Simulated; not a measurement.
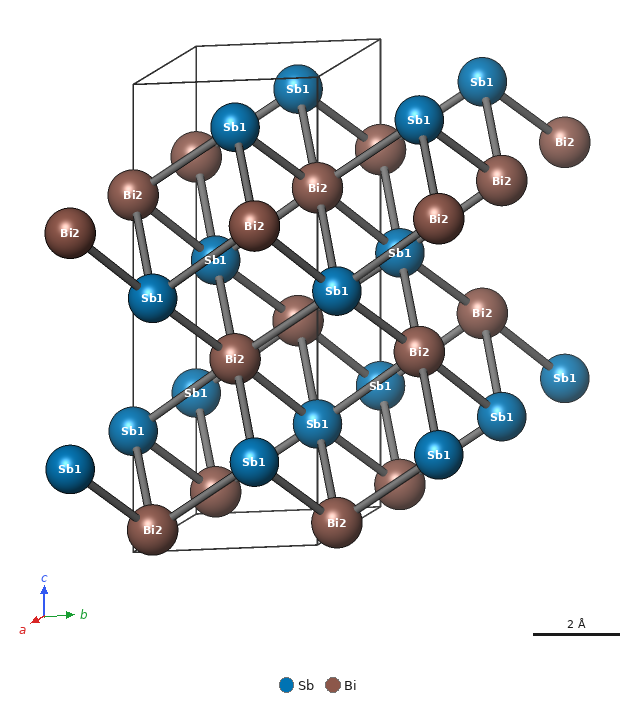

The input geometry (ball-and-stick view of the cell 3 times as large as that of the calculation, set on its symmetry axes, repeated 2 × 2 × 1, seen slightly off an axis; atoms are numbered from 1 in the order of the input). Near neighbours in the crystal (not all of them lie inside the picture): Sb has 6 Bi at 3.13 to 3.19 Å; Bi has 6 Sb at 3.13 to 3.19 Å.

**Run report: BiSb, single-point calculation**

The run: single-point calculation of BiSb (R3m, 2 atoms in the cell). Method and program: DFT LDA, scalar-relativistic, plane waves, PAW, no spin polarisation.

The structure derives from a Materials Project entry. Figures and captions count atoms from 1; the log counts them from 0 in places.

**Input file**
```yaml
crystal:
  lattice:
    - [2.1998180935, 1.2700655685, 3.750836997]
    - [-2.1998180935, 1.2700655685, 3.750836997]
    - [0.0, -2.5401311369, 3.750836997]
  atoms:
    - { symbol: Sb, position: [0.7413087702, 0.7413087702, 0.7413087702] }
    - { symbol: Bi, position: [0.2364726165, 0.2364726165, 0.2364726165] }
basis:
  ecutwfc: 420
kpoints:
  mp_grid: { grid: [9, 9, 9] }
hamiltonian:
  xc: lda
scf:
  occupations: { method: gaussian, width: 0.03 }
output:
  forces: true
  stress: true
  eigenvalues: true
```

Hardware: 1 thread of Arm Neoverse V1, 24 GiB of memory available, shared host.

Launch command:
```bash
dft run input.yaml --threads 1 --pin off --max-ram 2048MiB --backend cpu --events-out ev --progress --plain --runs-dir out
```

**The program's output**
```
Engine: dft, aarch64-unknown-linux-gnu
Pseudopotentials: kind: paw
Pseudopotential: Sb, paw, valence charge 15, recommended cutoff 420 eV (normal), Sb.paw
Pseudopotential: Bi, paw, valence charge 15, recommended cutoff 420 eV (normal), Bi.paw
Functional definition: SPW92
  exchange = slater_x
  correlation = pw_c
Crystal: 2 atoms, lattice volume = 62.877 Å³
Basis set: ecut = 420 eV, 1267 PW (Γ)
Bands: 19, of which v1, the nominal top of the filled ones, is band 15 counted from 1 (14 counted from 0)
Symmetry: 6 space group operations
Space group: R3m (ITA 160), of the structure as read, at distance tolerance 4.0e-5 Å
k-points: 85 of 729 (time reversal used)
Non-local potential: Sb, projectors of the file, l = 0: 2, l = 1: 2, l = 2: 2, l = 3: 2
Non-local potential: Bi, projectors of the file, l = 0: 2, l = 1: 2, l = 2: 2, l = 3: 2
PAW form: soft (Blöchl's): semilocal exchange-correlation on the pseudo side does not see the compensation charge
PAW frozen core: Sb, regenerated for the run's functional, and the local potential with it (the file was generated under x = pbe(κ = 0.804, μ = 0.2195149727645171), c = pbe(β = 0.06672455060314922))
PAW frozen core: Bi, regenerated for the run's functional, and the local potential with it (the file was generated under x = pbe(κ = 0.804, μ = 0.2195149727645171), c = pbe(β = 0.06672455060314922))
PAW one-centre angular grid: Sb, 590 points (default); XC on 64 Gauss nodes
PAW one-centre angular grid: Bi, 590 points (default); XC on 64 Gauss nodes
Initial density: superposition of atomic densities (neutral atoms: chi_scale 0, normalization atom), corrected by the library's trained network
Initial wavefunctions: pseudopotential atomic-orbital guess
Functional: x = slater, c = lda
SCF iter   1: F=—  HF=-18421.631919 eV  |F-HF|=—  |Δ(HF+E_count)|=         —  Δρ=4.90e-3  dr2=6.26e-3  ethr=1.77e-3  ⟨swp⟩=6.5  Hψ=8571  notcnv=0
preconditioner: auto → none  [insulator: Δε(μ)=0.074 eV  Ē_g=8.847 eV  σ=0.030 eV  W_gap=0.92  n_scr=14 (ndim 8)  ℏωp=14.8 eV  f_vac=0.001  D(μ)=0.28/eV (n_scr^D=0)  ε∞_Penn≈3.8]
SCF iter   2: F=—  HF=-18421.628105 eV  |F-HF|=—  |Δ(HF+E_count)|=   3.81e-3  Δρ=2.23e-3  dr2=1.24e-3  ethr=2.09e-5  ⟨swp⟩=1.7  Hψ=2595  notcnv=0
SCF iter   3: F=—  HF=-18421.627803 eV  |F-HF|=—  |Δ(HF+E_count)|=   3.02e-4  Δρ=2.87e-4  dr2=3.64e-5  ethr=4.15e-6  ⟨swp⟩=2.3  Hψ=2629  notcnv=0
SCF iter   4: F=—  HF=-18421.627798 eV  |F-HF|=—  |Δ(HF+E_count)|=   5.01e-6  Δρ=2.63e-4  dr2=3.28e-5  ethr=1.21e-7  ⟨swp⟩=2.0  Hψ=2891  notcnv=0
SCF iter   5: F=—  HF=-18421.627782 eV  |F-HF|=—  |Δ(HF+E_count)|=   1.60e-5  Δρ=1.26e-4  dr2=7.03e-6  ethr=1.09e-7  ⟨swp⟩=2.9  Hψ=2806  notcnv=0
SCF iter   6: F=—  HF=-18421.627778 eV  |F-HF|=—  |Δ(HF+E_count)|=   3.99e-6  Δρ=3.67e-5  dr2=6.07e-7  ethr=2.34e-8  ⟨swp⟩=2.0  Hψ=2774  notcnv=0
SCF iter   7: F=-18421.627778 eV  HF=-18421.627778 eV  |F-HF|=3.26e-8  |Δ(HF+E_count)|=   3.33e-7  Δρ=8.54e-6  dr2=2.83e-8  ethr=3.33e-10  ⟨swp⟩=6.0  Hψ=8025  notcnv=0
SCF 1 converged in 7 iterations: F = -18421.627778 eV  dr2 = 2.83e-8
  greatest PAW one-centre occupation: 0.998 electrons in one spin orbital (limit 2), on the Sb atom at site 0 (counted from 0), in its partial waves of l = 2
SCF converged after 7 iterations
Free energy (F): -18421.627778 eV
Harris-Foulkes:  -18421.627778 eV  (|F-HF|=3.26e-8)
Internal energy: -18421.627650 eV  (E = F + TS)
E sigma→0 (E₀):  -18421.627714 eV
Entropy (-TS):   -0.000128 eV (-0.064 meV/atom)
Fermi energy:    9.970672 eV
--- Per-component energies (eV) ---
  E_band       = -269.952135
  E_kinetic    = 511.690287
  E_local      = -3081.411846  (includes V_loc(G=0)·N_el)
  E_nonlocal   = 930.173648
  E_hartree    = 1198.179918
  E_xc         = -288.751827
  E_vxc        = -242.449874  (∫ρ·V_xc dr)
  E_paw        = -14779.369314  (= ΣΔE_a)
  E_vpaw       = -784.323698  (= ΣTr[D̂ρ^β])
  E_aug_tail   = -0.000530  (compensation charges beyond the density's cutoff)
  E_ewald      = -2912.691925
  E_core_change = 0.553939  (= ΣΔE_core)
  E_smearing   = -0.000128  (= −TS)
  E_closure    = 0.000000  (closes the sum)
  Σ components = -18421.627778   (vs F -18421.627778, Δ=0.00e0)
--- Forces (eV/Å), atoms counted from 1 ---
  atom   1  Sb     0.00000000     0.00000000     0.19918616
  atom   2  Bi     0.00000000    -0.00000000    -0.19918853
  max |Σ_I F_I| component: 2.37e-6 eV/Å
--- Stress (GPa, compression-positive) ---
       -1.281929      -0.000000       0.000000
       -0.000000      -1.281929      -0.000000
        0.000000      -0.000000      -2.398017
  P = ⅓ Tr σ = -1.6540 GPa (-16.540 kbar)
--- Band table (eV; the first three rows and the last of 85) ---
  k-point 0: bands = ["-18.7621", "-18.7621", "-18.7495", "-18.7473", "-18.7473", "-12.8000", "-12.8000", "-12.7922", "-12.7909", "-12.7909", "-3.0352", "3.9963", "8.1663", "8.6446", "8.6446", "13.1680", "13.1680", "13.3313", "14.9077"]
  k-point 1: bands = ["-18.7618", "-18.7618", "-18.7491", "-18.7472", "-18.7470", "-12.8015", "-12.8009", "-12.7913", "-12.7908", "-12.7902", "-2.9115", "3.5940", "8.2444", "8.6694", "8.7674", "12.6177", "12.6862", "12.8250", "15.0090"]
  k-point 2: bands = ["-18.7610", "-18.7609", "-18.7483", "-18.7469", "-18.7461", "-12.8055", "-12.8039", "-12.7907", "-12.7887", "-12.7876", "-2.5476", "2.6370", "8.4146", "8.7661", "9.0264", "11.6041", "11.7342", "11.8420", "15.1600"]
  k-point 84: bands = ["-18.7595", "-18.7590", "-18.7478", "-18.7455", "-18.7452", "-12.8122", "-12.8105", "-12.7894", "-12.7851", "-12.7841", "-1.2783", "0.3643", "7.8098", "8.9212", "9.1096", "10.8226", "11.1132", "12.3154", "17.3280"]
```

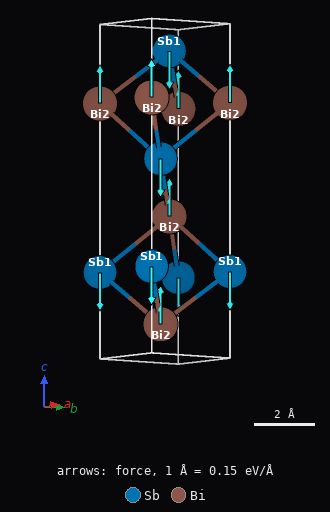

Forces on the atoms as teal arrows (ball-and-stick view of the cell 3 times as large as that of the calculation, set on its symmetry axes, seen at an oblique angle; atoms are numbered from 1 in the order of the input). The largest act on Bi2 (0.20 eV/Å); Sb1 (0.20 eV/Å). The geometry is not a stationary point of this energy.

**Key numbers**

```tsv
quantity	value
outcome	converged
space group (tolerance 0.01 Å)	R3m (160)
electrons treated	30
free energy	−18421.6278 eV
Fermi energy	9.971 eV
gap on the k-point mesh	none (metallic)
pressure	−1.65 GPa
largest force (length of the vector)	0.199 eV/Å
wall time	12 s
peak memory	0.39 GiB
```

**Notes**

Spin–orbit coupling is left out, which matters for Bi.
